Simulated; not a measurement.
**Geometry relaxation, with input and output: W12Si (part 1 of 2)**

- system: W12Si (slab, 13 atoms in the cell)
- method: DFT PBE, scalar-relativistic, plane waves, PAW, PAW set soft_1, no spin polarisation

The structure derives from an entry of the Crystallography Open Database. The input holds or restrains some coordinates. Forces given for the steps count only the free coordinates.

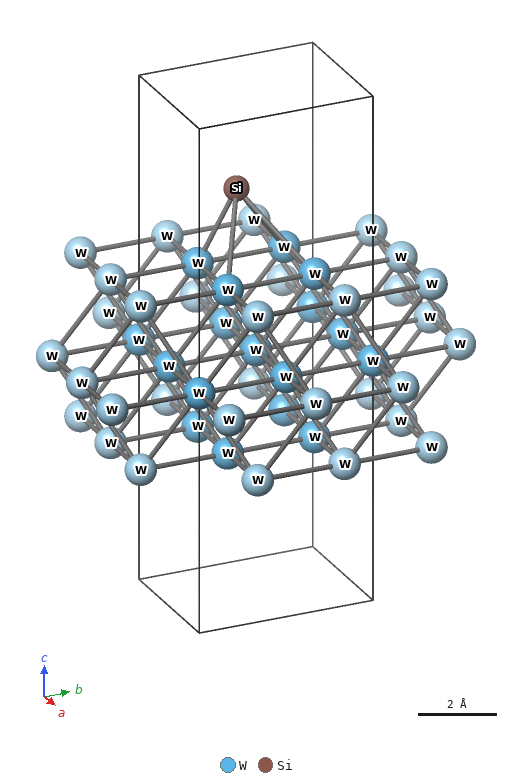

**Figure 1.** The structure as given in the input (ball-and-stick view of the cell of the calculation, with the vacuum cut short, seen slightly off an axis; neighbours outside the cell are drawn fainter). An atom can appear more than once, as a periodic image.

Input file:
```yaml
crystal:
  lattice:
    - [5.5143287196, 0.0, 0.0]
    - [-1.8381095732, 5.1989589751, 0.0]
    - [0.0, 0.0, 19.8562160745]
  atoms:
    - { symbol: W, position: [0.25, 0.25, 0.201448251] }
    - { symbol: W, position: [0.25, 0.75, 0.201448251] }
    - { symbol: W, position: [0.75, 0.25, 0.201448251] }
    - { symbol: W, position: [0.75, 0.75, 0.201448251] }
    - { symbol: W, position: [0.0, 0.0, 0.3111437104] }
    - { symbol: W, position: [0.0, 0.5, 0.3111437104] }
    - { symbol: W, position: [0.5, 0.0, 0.3111437104] }
    - { symbol: W, position: [0.5, 0.5, 0.3111437104] }
    - { symbol: W, position: [0.25, 0.25, 0.4208362783] }
    - { symbol: W, position: [0.25, 0.75, 0.4208362783] }
    - { symbol: W, position: [0.75, 0.25, 0.4208362783] }
    - { symbol: W, position: [0.75, 0.75, 0.4208362783] }
    - { symbol: Si, position: [0.4166666667, 0.4166666667, 0.5259215909] }
basis:
  ecutwfc: 420
kpoints:
  mp_grid: { grid: [5, 5, 1] }
hamiltonian:
  xc: pbe
  pseudopotentials: { kind: paw, paw: { folder: soft_1 } }
scf:
  occupations: { method: gaussian, width: 0.1 }
output:
  forces: true
  eigenvalues: true
relax:
  adjacent_minimum: "off"
  f_tol: 0.025
  max_steps: 16
  constraints:
    - { sites: [0, 1, 2, 3, 4, 5, 6, 7, 8, 9, 10, 11] }
    - { sites: [12], fix: xy }
efield:
  axis: 3
  dipole_correction: true
  ramp_width: 0.04
```

Run on 4 threads of Arm Neoverse N1, 98 GiB of memory available, shared host.

Command:
```bash
dft run input.yaml --threads 4 --pin off --max-ram 12288MiB --backend cpu --events-out ev --progress --plain --runs-dir out
```

Output:
```
Engine: dft, aarch64-unknown-linux-gnu
Pseudopotentials: kind: paw
Pseudopotential: W, paw, valence charge 14, recommended cutoff 420 eV (normal), [file]
Pseudopotential: Si, paw, valence charge 4, recommended cutoff 420 eV (normal), [file]
Functional definition: PBE
  parameter kappa = 0.804
  parameter beta = 0.06672455060314922
  exchange = pbe_x(kappa = kappa, mu = beta*pi^2/3)
  correlation = pbe_c(beta = beta)
Crystal: 13 atoms, lattice volume = 569.253 Å³
Basis set: ecut = 420 eV, 11115 PW (Γ), exchange–correlation on 80×80×270 points (8 copies of the dense FFT grid, shifted against one another)
Bands: 104, of which v1, the nominal top of the filled ones, is band 86 counted from 1 (85 counted from 0)
Symmetry: 2 space group operations
Space group: Cm (ITA 8), of the structure as read, at distance tolerance 8.3e-5 Å
k-points: 9 of 25 (time reversal used)
Non-local potential: W, projectors of the file, l = 0: 3, l = 1: 2, l = 2: 2, l = 3: 1
Non-local potential: Si, projectors of the file, l = 0: 2, l = 1: 2, l = 2: 1
PAW form: soft (Blöchl's): semilocal exchange-correlation on the pseudo side does not see the compensation charge
PAW one-centre angular grid: W, 590 points (default); XC on 64 Gauss nodes
PAW one-centre angular grid: Si, 110 points (default); XC on 64 Gauss nodes
Initial density: superposition of atomic densities (neutral atoms: chi_scale 0, normalization atom)
Initial wavefunctions: pseudopotential atomic-orbital guess
Functional: x = pbe(κ = 0.804, μ = 0.2195149727645171), c = pbe(β = 0.06672455060314922)
SCF iter   1: F=—  HF=-125261.032778 eV  |F-HF|=—  |Δ(HF+E_count)|=         —  Δρ=4.10e-2  dr2=3.86e1  ethr=3.10e-3  p=0.000 e·Å  D=1.04e-7 V/Å  ΔV_dip=-0.00 eV  dr2_dipole=3.63e-4  V_vac-E_F(+/−)=7.01/7.01 eV  ⟨swp⟩=9.4  Hψ=4676  notcnv=0
efield: sawtooth ramp at fractional position 0.8437 (placed from the atoms, in the widest stretch of the axis that holds none; the zero of the levels goes with the place), width 0.0400; the density the first Hamiltonian is built on has a dipole p = 0.000 e·Å; the dipole correction subtracts the counter field D = 1.04e-7 V/Å, which shifts the + side's vacuum level by -0.00 eV against the − side's; the planar-averaged density in the ramp window peaks in size at 3.2e-7 e/Å³
preconditioner: auto → LDOS  [metal: Δε(μ)=0.032 eV  Ē_g=4.859 eV  σ=0.100 eV  W_gap=0.18  n_scr=94 (ndim 8)  ℏωp=13.6 eV  f_vac=0.526  D(μ)=12.67/eV (n_scr^D=80)  β→1.0]
SCF iter   2: F=—  HF=-125256.116486 eV  |F-HF|=—  |Δ(HF+E_count)|=    4.92e0  Δρ=2.26e-2  dr2=5.96e0  ethr=3.10e-3  p=0.012 e·Å  D=3.77e-3 V/Å  ΔV_dip=-0.07 eV  dr2_dipole=2.45e-3  V_vac-E_F(+/−)=5.12/5.19 eV  ⟨swp⟩=4.0  Hψ=2150  notcnv=0  defer=91
SCF iter   3: F=—  HF=-125255.305853 eV  |F-HF|=—  |Δ(HF+E_count)|=   8.11e-1  Δρ=5.82e-3  dr2=5.41e-1  ethr=3.10e-3  p=0.020 e·Å  D=6.44e-3 V/Å  ΔV_dip=-0.13 eV  dr2_dipole=1.64e-2  V_vac-E_F(+/−)=5.19/5.32 eV  ⟨swp⟩=3.1  Hψ=1846  notcnv=0  defer=81
SCF iter   4: F=—  HF=-125255.216780 eV  |F-HF|=—  |Δ(HF+E_count)|=   8.91e-2  Δρ=1.50e-3  dr2=2.17e-2  ethr=3.14e-4  p=-0.006 e·Å  D=-1.93e-3 V/Å  ΔV_dip=0.04 eV  dr2_dipole=9.26e-5  V_vac-E_F(+/−)=5.12/5.08 eV  ⟨swp⟩=3.1  Hψ=1734  notcnv=0  defer=81
SCF iter   5: F=—  HF=-125255.217437 eV  |F-HF|=—  |Δ(HF+E_count)|=   6.57e-4  Δρ=5.81e-4  dr2=4.24e-3  ethr=1.26e-5  p=-0.013 e·Å  D=-4.28e-3 V/Å  ΔV_dip=0.09 eV  dr2_dipole=1.78e-4  V_vac-E_F(+/−)=5.05/4.97 eV  ⟨swp⟩=2.6  Hψ=1557  notcnv=0  defer=81
SCF iter   6: F=—  HF=-125255.217729 eV  |F-HF|=—  |Δ(HF+E_count)|=   2.92e-4  Δρ=2.17e-4  dr2=7.51e-4  ethr=2.47e-6  p=-0.017 e·Å  D=-5.49e-3 V/Å  ΔV_dip=0.11 eV  dr2_dipole=7.13e-6  V_vac-E_F(+/−)=5.03/4.92 eV  ⟨swp⟩=3.1  Hψ=1747  notcnv=0  defer=81
SCF iter   7: F=—  HF=-125255.217757 eV  |F-HF|=—  |Δ(HF+E_count)|=   2.80e-5  Δρ=7.18e-5  dr2=5.77e-5  ethr=4.37e-7  p=-0.021 e·Å  D=-6.55e-3 V/Å  ΔV_dip=0.13 eV  dr2_dipole=7.52e-6  V_vac-E_F(+/−)=5.03/4.90 eV  ⟨swp⟩=2.0  Hψ=1243  notcnv=0  defer=81
SCF iter   8: F=-125255.217775 eV  HF=-125255.217773 eV  |F-HF|=1.51e-6  |Δ(HF+E_count)|=   1.58e-5  Δρ=2.90e-5  dr2=7.15e-6  ethr=9.08e-9  p=-0.022 e·Å  D=-6.92e-3 V/Å  ΔV_dip=0.14 eV  dr2_dipole=4.76e-8  V_vac-E_F(+/−)=5.03/4.89 eV  ⟨swp⟩=17.9  Hψ=5055  notcnv=0
SCF 1 converged in 8 iterations: F = -125255.217775 eV  dr2 = 7.15e-6
  greatest PAW one-centre occupation: 0.999 electrons in one spin orbital (limit 2), on the W atom at site 4 (counted from 0), in its partial waves of l = 0
relax step   1: F+E_penalty+E_count = -125255.21777476 eV  Δ(F+E_penalty+E_count) = +0.000e0 eV  max|allowed force component| = 5.010e-1 eV/Å  Δτ_max = 0.0000 Å  (8 SCF iters, dr2 threshold 1.56e-5 eV, accepted)
Initial density: handed on by an earlier stage of this run
Initial wavefunctions: those handed on with the density
iter 1 solved again at ethr=1.60e-5 eV; its pass at ethr=3.10e-3 eV (dr2=2.75e-2 eV) is discarded
SCF iter   1: F=—  HF=-125255.230813 eV  |F-HF|=—  |Δ(HF+E_count)|=         —  Δρ=1.16e-3  dr2=2.94e-2  ethr=1.60e-5  p=-0.022 e·Å  D=-6.92e-3 V/Å  ΔV_dip=0.14 eV  dr2_dipole=4.76e-3  V_vac-E_F(+/−)=5.04/4.90 eV  ⟨swp⟩=2.0  Hψ=2594  notcnv=0  defer=64
efield: sawtooth ramp at fractional position 0.8437 (handed on by an earlier solve), width 0.0400; the density the first Hamiltonian is built on has a dipole p = -0.022 e·Å; the dipole correction subtracts the counter field D = -6.92e-3 V/Å, which shifts the + side's vacuum level by +0.14 eV against the − side's; the planar-averaged density in the ramp window peaks in size at 4.3e-6 e/Å³
preconditioner: auto → LDOS  [metal: Δε(μ)=0.047 eV  Ē_g=4.501 eV  σ=0.100 eV  W_gap=0.26  n_scr=94 (ndim 8)  ℏωp=13.6 eV  f_vac=0.535  D(μ)=10.61/eV (n_scr^D=60)  β→1.0]
SCF iter   2: F=—  HF=-125255.230201 eV  |F-HF|=—  |Δ(HF+E_count)|=   6.12e-4  Δρ=1.04e-3  dr2=1.94e-2  ethr=1.60e-5  p=-0.020 e·Å  D=-6.23e-3 V/Å  ΔV_dip=0.12 eV  dr2_dipole=8.82e-4  V_vac-E_F(+/−)=5.02/4.89 eV  ⟨swp⟩=2.3  Hψ=1245  notcnv=0  defer=64
SCF iter   3: F=—  HF=-125255.227646 eV  |F-HF|=—  |Δ(HF+E_count)|=   2.56e-3  Δρ=1.79e-4  dr2=5.87e-4  ethr=1.13e-5  p=-0.022 e·Å  D=-6.88e-3 V/Å  ΔV_dip=0.14 eV  dr2_dipole=2.05e-5  V_vac-E_F(+/−)=5.03/4.89 eV  ⟨swp⟩=2.2  Hψ=1229  notcnv=0  defer=64
SCF iter   4: F=—  HF=-125255.227800 eV  |F-HF|=—  |Δ(HF+E_count)|=   1.54e-4  Δρ=4.83e-5  dr2=2.95e-5  ethr=3.41e-7  p=-0.021 e·Å  D=-6.78e-3 V/Å  ΔV_dip=0.13 eV  dr2_dipole=2.21e-8  V_vac-E_F(+/−)=5.03/4.89 eV  ⟨swp⟩=3.0  Hψ=1629  notcnv=0  defer=61
SCF iter   5: F=-125255.227797 eV  HF=-125255.227799 eV  |F-HF|=2.30e-6  |Δ(HF+E_count)|=   6.41e-7  Δρ=1.78e-5  dr2=4.73e-6  ethr=9.12e-9  p=-0.021 e·Å  D=-6.78e-3 V/Å  ΔV_dip=0.13 eV  dr2_dipole=6.57e-8  V_vac-E_F(+/−)=5.03/4.89 eV  ⟨swp⟩=13.1  Hψ=4342  notcnv=0
SCF 2 converged in 5 iterations: F = -125255.227797 eV  dr2 = 4.73e-6
relax step   2: F+E_penalty+E_count = -125255.22779671 eV  Δ(F+E_penalty+E_count) = -1.002e-2 eV  max|allowed force component| = 1.274e-1 eV/Å  Δτ_max = 0.0510 Å  (5 SCF iters, dr2 threshold 1.57e-5 eV, accepted)
SCF iter   1: F=—  HF=-125255.228270 eV  |F-HF|=—  |Δ(HF+E_count)|=         —  Δρ=2.36e-4  dr2=1.20e-3  ethr=6.08e-6  p=-0.021 e·Å  D=-6.78e-3 V/Å  ΔV_dip=0.13 eV  dr2_dipole=1.58e-4  V_vac-E_F(+/−)=5.03/4.89 eV  ⟨swp⟩=2.0  Hψ=1471  notcnv=0
efield: sawtooth ramp at fractional position 0.8437 (handed on by an earlier solve), width 0.0400; the density the first Hamiltonian is built on has a dipole p = -0.021 e·Å; the dipole correction subtracts the counter field D = -6.78e-3 V/Å, which shifts the + side's vacuum level by +0.13 eV against the − side's; the planar-averaged density in the ramp window peaks in size at 4.5e-6 e/Å³
preconditioner: auto → LDOS  [metal: Δε(μ)=0.050 eV  Ē_g=4.498 eV  σ=0.100 eV  W_gap=0.27  n_scr=94 (ndim 8)  ℏωp=13.6 eV  f_vac=0.535  D(μ)=10.57/eV (n_scr^D=60)  β→1.0]
SCF iter   2: F=—  HF=-125255.228261 eV  |F-HF|=—  |Δ(HF+E_count)|=   8.52e-6  Δρ=2.19e-4  dr2=8.51e-4  ethr=6.97e-7  p=-0.022 e·Å  D=-7.00e-3 V/Å  ΔV_dip=0.14 eV  dr2_dipole=2.73e-5  V_vac-E_F(+/−)=5.03/4.89 eV  ⟨swp⟩=3.0  Hψ=1612  notcnv=0
SCF iter   3: F=—  HF=-125255.228403 eV  |F-HF|=—  |Δ(HF+E_count)|=   1.42e-4  Δρ=2.50e-5  dr2=9.79e-6  ethr=4.95e-7  p=-0.022 e·Å  D=-6.85e-3 V/Å  ΔV_dip=0.14 eV  dr2_dipole=1.48e-7  V_vac-E_F(+/−)=5.03/4.89 eV  ⟨swp⟩=2.0  Hψ=1228  notcnv=0
SCF iter   4: F=—  HF=-125255.228399 eV  |F-HF|=—  |Δ(HF+E_count)|=   3.62e-6  Δρ=9.29e-6  dr2=1.11e-6  ethr=5.89e-10  p=-0.022 e·Å  D=-6.87e-3 V/Å  ΔV_dip=0.14 eV  dr2_dipole=2.27e-9  V_vac-E_F(+/−)=5.03/4.89 eV  ⟨swp⟩=11.9  Hψ=4692  notcnv=0
SCF iter   5: F=-125255.228399 eV  HF=-125255.228400 eV  |F-HF|=4.53e-8  |Δ(HF+E_count)|=   7.97e-8  Δρ=3.42e-6  dr2=1.60e-7  ethr=5.89e-10  p=-0.022 e·Å  D=-6.87e-3 V/Å  ΔV_dip=0.14 eV  dr2_dipole=2.39e-9  V_vac-E_F(+/−)=5.03/4.89 eV  ⟨swp⟩=4.0  Hψ=2719  notcnv=0
SCF 3 converged in 5 iterations: F = -125255.228399 eV  dr2 = 1.60e-7
relax step   3: F+E_penalty+E_count = -125255.22839946 eV  Δ(F+E_penalty+E_count) = -6.027e-4 eV  max|allowed force component| = 7.970e-4 eV/Å  Δτ_max = 0.0096 Å  (5 SCF iters, dr2 threshold 1.01e-6 eV, accepted)
iter 1 solved again at ethr=9.64e-11 eV; its pass at ethr=3.10e-3 eV (dr2=1.66e-7 eV) is discarded
SCF iter   1: F=—  HF=-125255.228399 eV  |F-HF|=—  |Δ(HF+E_count)|=         —  Δρ=3.48e-6  dr2=1.65e-7  ethr=9.64e-11  p=-0.022 e·Å  D=-6.87e-3 V/Å  ΔV_dip=0.14 eV  dr2_dipole=2.04e-9  V_vac-E_F(+/−)=5.03/4.89 eV  ⟨swp⟩=1.6  Hψ=2237  notcnv=0
efield: sawtooth ramp at fractional position 0.8437 (handed on by an earlier solve), width 0.0400; the density the first Hamiltonian is built on has a dipole p = -0.022 e·Å; the dipole correction subtracts the counter field D = -6.87e-3 V/Å, which shifts the + side's vacuum level by +0.14 eV against the − side's; the planar-averaged density in the ramp window peaks in size at 4.4e-6 e/Å³
preconditioner: auto → LDOS  [metal: Δε(μ)=0.049 eV  Ē_g=4.498 eV  σ=0.100 eV  W_gap=0.27  n_scr=94 (ndim 8)  ℏωp=13.6 eV  f_vac=0.535  D(μ)=10.58/eV (n_scr^D=60)  β→1.0]
SCF iter   2: F=—  HF=-125255.228400 eV  |F-HF|=—  |Δ(HF+E_count)|=   3.60e-7  Δρ=3.31e-6  dr2=1.87e-7  ethr=9.62e-11  p=-0.022 e·Å  D=-6.88e-3 V/Å  ΔV_dip=0.14 eV  dr2_dipole=2.51e-9  V_vac-E_F(+/−)=5.03/4.89 eV  ⟨swp⟩=2.8  Hψ=1544  notcnv=0
SCF iter   3: F=-125255.228400 eV  HF=-125255.228400 eV  |F-HF|=6.11e-10  |Δ(HF+E_count)|=   2.30e-8  Δρ=4.77e-7  dr2=2.73e-9  ethr=5.81e-11  p=-0.022 e·Å  D=-6.88e-3 V/Å  ΔV_dip=0.14 eV  dr2_dipole=2.69e-11  V_vac-E_F(+/−)=5.03/4.89 eV  ⟨swp⟩=3.2  Hψ=3370  notcnv=0
SCF 4 converged in 3 iterations: F = -125255.228400 eV  dr2 = 2.73e-9
relax step   4: F+E_penalty+E_count = -125255.22839957 eV  Δ(F+E_penalty+E_count) = -1.124e-7 eV  max|allowed force component| = 5.581e-4 eV/Å  Δτ_max = 0.0000 Å  (3 SCF iters, accepted)
```

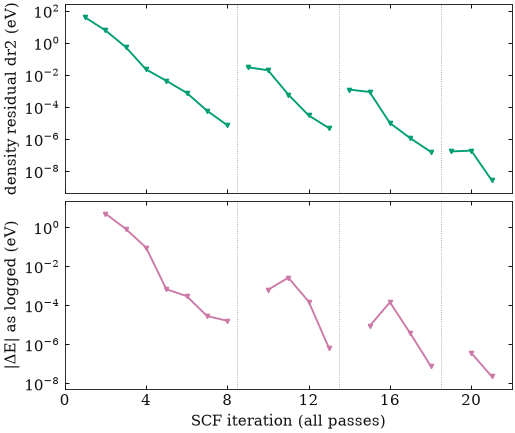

**Figure 2.** Convergence of the self-consistent field: density residual dr2 and size of the energy change against the SCF iteration. The dotted lines part the SCF passes of the relaxation: geometry steps, rejected trials and re-solves on a re-selected basis. The passes take 8, 5, 5 and 3 iterations.

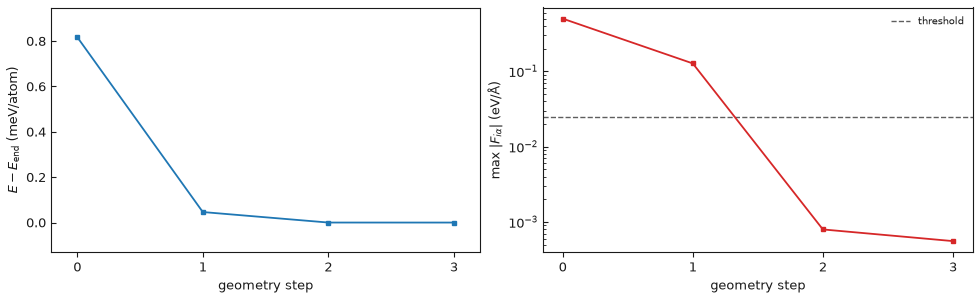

**Figure 3.** Progress of the restrained relaxation, step by step (the first geometry is step 0 here and step 1 in the log).

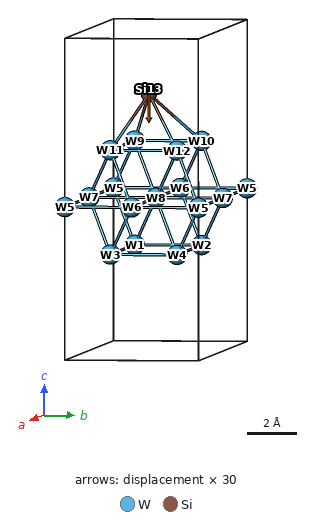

**Figure 4.** The starting structure with the displacements as orange arrows, magnified 30 times (ball-and-stick view of the cell of the calculation, with the vacuum cut short, seen slightly off an axis). The energy falls by 0.8 meV per atom in 3 geometry steps. Largest force component: 0.5 eV/Å at the start, 0.00056 eV/Å at the end. The atom that moves furthest is Si13 (0.041 Å). W stays in place. The cell stays as it was. Distances before and after: W9–Si13 2.341 → 2.304 Å, W12–Si13 2.976 → 2.948 Å, W10–Si13 3.115 → 3.087 Å. (Atoms are counted from 1 in the order of the input.)

```
SCF converged after 3 iterations
Free energy (F): -125255.228400 eV
Harris-Foulkes:  -125255.228400 eV  (|F-HF|=6.11e-10)
Internal energy: -125255.175510 eV  (E = F + TS)
E sigma→0 (E₀):  -125255.201955 eV
Entropy (-TS):   -0.052890 eV (-4.068 meV/atom)
Fermi energy:    4.610186 eV
Dipole field:    D = -0.006884 V/Å  (p = -0.021655 e·Å, saw-weighted, corrected)
Work function:   Φ+ = 5.0283 eV   Φ− = 4.8915 eV
Levels:          The Fermi level and band energies are counted from a zero that moves with the ramp; work functions are not
--- Per-component energies (eV) ---
  E_band       = -3946.905756
  E_kinetic    = 5077.390822
  E_local      = -144237.796554  (includes V_loc(G=0)·N_el)
  E_nonlocal   = -277.617052
  E_hartree    = 70122.075183
  E_xc         = -3252.578370
  E_vxc        = -2801.800941  (∫ρ·V_xc dr)
  E_paw        = -103444.420488  (= ΣΔE_a)
  E_vpaw       = -1950.115605  (= ΣTr[D̂ρ^β])
  E_aug_tail   = 0.001823  (compensation charges beyond the density's cutoff)
  E_efield     = 0.000075  (sawtooth field / dipole correction)
  E_vefield    = -1.118809  (∫n·V_field dr)
  E_ewald      = 50757.769050
  E_smearing   = -0.052890  (= −TS)
  E_closure    = -0.000000  (closes the sum)
  Σ components = -125255.228400   (vs F -125255.228400, Δ=0.00e0)
```
